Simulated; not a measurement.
## Single-point calculation of C2H7GaS

- system: C2H7GaS
- method: RKS revPBE0/ANO-RCC-VTZP

The geometry comes from this level: PBE0-D4/def2-TZVP. Figures and captions count atoms from 1; the log counts them from 0 in places.

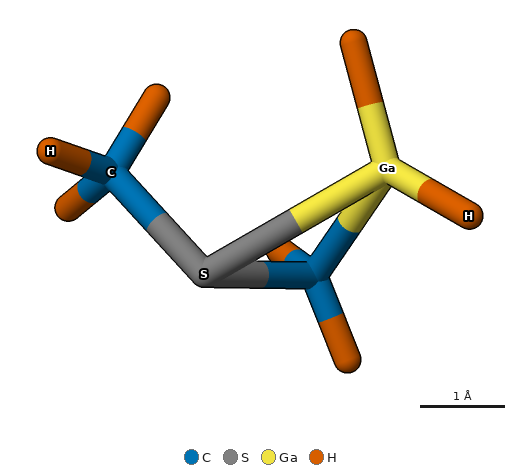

Figure 1. The input geometry (stick view, seen at a tilt). Sticks mark near contacts. Bond lengths as drawn: C–Ga 1.98 Å, C–H 1.09 Å, C–S 1.80 to 1.83 Å, Ga–H 1.56 to 1.57 Å and Ga–S 2.54 Å.

### Input
```yaml
crystal:
  periodic: [false, false, false]
  atoms:
    - {symbol: C, position_ang: [0.003852, 1.693980, -0.081037]}
    - {symbol: S, position_ang: [0.144904, 0.388748, 1.147745]}
    - {symbol: C, position_ang: [-0.897710, -0.909476, 0.377213]}
    - {symbol: Ga, position_ang: [0.837379, -1.572516, -0.306293]}
    - {symbol: H, position_ang: [0.749077, 2.451807, 0.160436]}
    - {symbol: H, position_ang: [-0.992255, 2.136116, -0.036662]}
    - {symbol: H, position_ang: [0.199488, 1.304551, -1.080194]}
    - {symbol: H, position_ang: [-1.638698, -0.449907, -0.272611]}
    - {symbol: H, position_ang: [-1.381148, -1.470303, 1.173990]}
    - {symbol: H, position_ang: [1.382216, -0.928895, -1.626061]}
    - {symbol: H, position_ang: [1.592905, -2.644094, 0.543463]}
basis:
  gaussian: {orbitals: ANO-RCC-VTZP}
hamiltonian: {xc: {name: revPBE0}}
output: {forces: true}
```

Command:
```bash
dft run in.yaml --threads 4 --pin off --events-out ev --progress --plain --max-ram 10444MiB
```

### Log
```
Functional definition: revPBE0
  name "revPBE0"
  cite "Zhang & Yang, Phys. Rev. Lett. 80, 890 (1998) doi:10.1103/PhysRevLett.80.890"
  cite "Adamo & Barone, J. Chem. Phys. 110, 6158 (1999) doi:10.1063/1.478522"
  cite "Perdew, Burke & Ernzerhof, Phys. Rev. Lett. 77, 3865 (1996) doi:10.1103/PhysRevLett.77.3865"
  parameter a = 0.25
  parameter kappa = 1.245
  parameter beta = 0.06672455060314922
  exchange = (1 - a)*pbe_x(kappa = kappa, mu = beta*pi^2/3) + a*exact_x
  correlation = pbe_c(beta = beta)
1751 factors; their error is unknown
mean field evaluation 1: about -65936.7358 eV, gradient 6.0e1 eV
mean field evaluation 2: about -65930.6326 eV, gradient 7.8e1 eV
mean field evaluation 4: about -65944.4539 eV, gradient 3.7e0 eV
mean field evaluation 8: about -65944.4782 eV, gradient 5.1e-2 eV
mean field evaluation 16: about -65944.8132 eV, gradient 3.2e-4 eV
mean field -65944.81316926 eV, -2423.4271849706 hartree, gradient 5.8e-5 eV, S^2 0.000000; 0 other end points of the search recorded, 0 dependent functions left out
the calculation of the forces begins
reference -65944.81324009 eV, -2423.4271875734 hartree; 33, 33 occupied and 202, 202 virtual orbitals, 1751 factors
Total energy: -65944.81324009 eV, -2423.4271875734 hartree
Relativity: scalar
Atom 0 at     0.003852     1.693980    -0.081037 Å, force    -0.008720     0.153075    -0.126661 eV/Å
Atom 1 at     0.144904     0.388748     1.147745 Å, force     0.059795     0.075108     0.243339 eV/Å
Atom 2 at    -0.897710    -0.909476     0.377213 Å, force    -0.041472    -0.116517    -0.064024 eV/Å
Atom 3 at     0.837379    -1.572516    -0.306293 Å, force     0.095929    -0.155290    -0.110791 eV/Å
Atom 4 at     0.749077     2.451807     0.160436 Å, force    -0.012321    -0.004505    -0.003609 eV/Å
Atom 5 at    -0.992255     2.136116    -0.036662 Å, force     0.015272     0.004169    -0.004545 eV/Å
Atom 6 at     0.199488     1.304551    -1.080194 Å, force    -0.006606     0.026800     0.022500 eV/Å
Atom 7 at    -1.638698    -0.449907    -0.272611 Å, force     0.010169    -0.024490     0.003842 eV/Å
Atom 8 at    -1.381148    -1.470303     1.173990 Å, force     0.008689    -0.001050    -0.013578 eV/Å
Atom 9 at     1.382216    -0.928895    -1.626061 Å, force    -0.047328    -0.077751     0.142801 eV/Å
Atom 10 at     1.592905    -2.644094     0.543463 Å, force    -0.073408     0.120452    -0.089275 eV/Å
Dipole moment:    -0.296381     0.307431    -0.114413 e Å
```

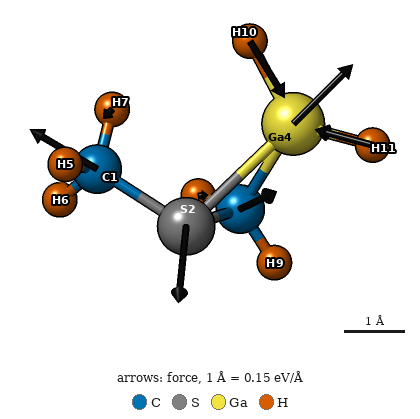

Figure 2. Forces on the atoms as black arrows (ball-and-stick view, seen at a tilt; atoms are numbered from 1 in the order of the input); the smallest are left out. The largest act on S2 (0.26 eV/Å); Ga4 (0.21 eV/Å); C1 (0.20 eV/Å); H10, H11 (0.17 eV/Å), among others. The geometry is not a stationary point of this energy.

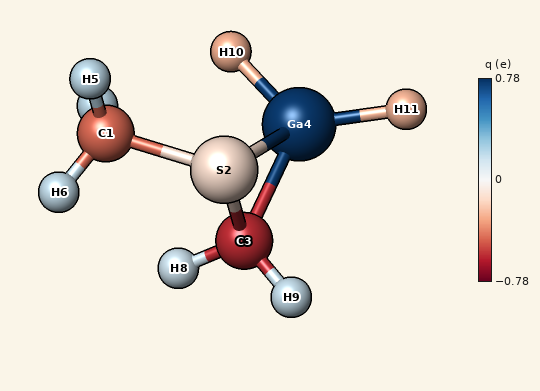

Figure 3. Mulliken charges, as the colour of each atom (ball-and-stick view, seen at a tilt; atoms are numbered from 1 in the order of the input; Mulliken charges depend strongly on the basis). By element: C −0.57 to −0.44, S −0.13, Ga +0.75 and H −0.27 to +0.20 e.

### Key numbers

```csv
quantity,value
outcome,converged
total energy,−65944.8132 eV
SCF solution under orbital rotations,stable
largest force (length of the vector),0.262 eV/Å
dipole moment,2.12 D
hardware,"4 threads of Intel Xeon, 15 GiB of memory available, shared host"
wall time,8 s (CPU time 30 s)
peak memory,1 GiB
```
